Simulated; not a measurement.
# KF: infrared lines

KF in the cubic space group Pm3̄m, with a = 3.083 Å. The modes were computed with LDA by linear response (a plane-wave cutoff of 420 eV and 6 × 6 × 6 k-points). Each line is drawn with a width of 6 cm⁻¹, chosen for the plot; the lines are those of transverse modes, and the longitudinal ones of polar modes lie higher.

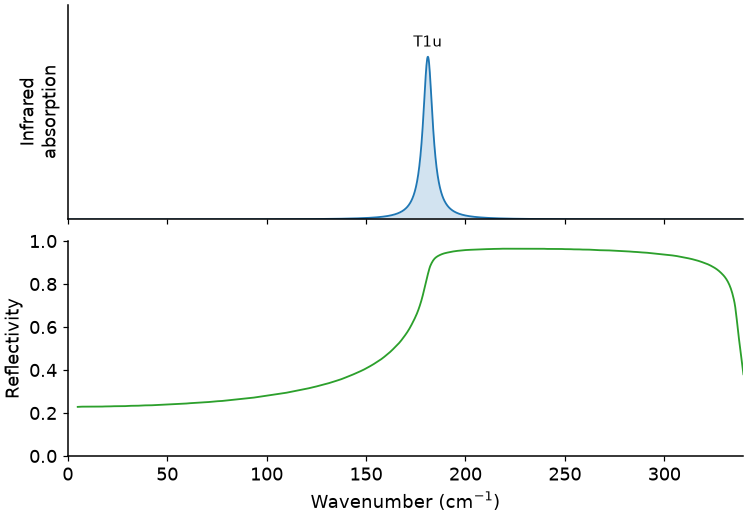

With two atoms in the primitive cell there are 3 optical modes. The two transverse ones lie at 181.1 cm⁻¹; the longitudinal one is lifted by its electric field. The vibrations raise the dielectric constant from 2.31 (electrons alone) to 8.01. By the Lyddane–Sachs–Teller relation the longitudinal partner of the single infrared mode then lies at 337 cm⁻¹. More than 80 % of the light is reflected from about 180 to 330 cm⁻¹: the reststrahlen band. The reflectivity treats each mode as an oscillator whose damping is assumed to be 2 % of its frequency.

KF normally takes another structure (Fm3̄m).

Run time: 1.5 s on 4 threads of Arm Neoverse V2, shared host (DFPT phonons, LDA, KF, 2 atoms, k-mesh 6×6×6, cutoff 420 eV).
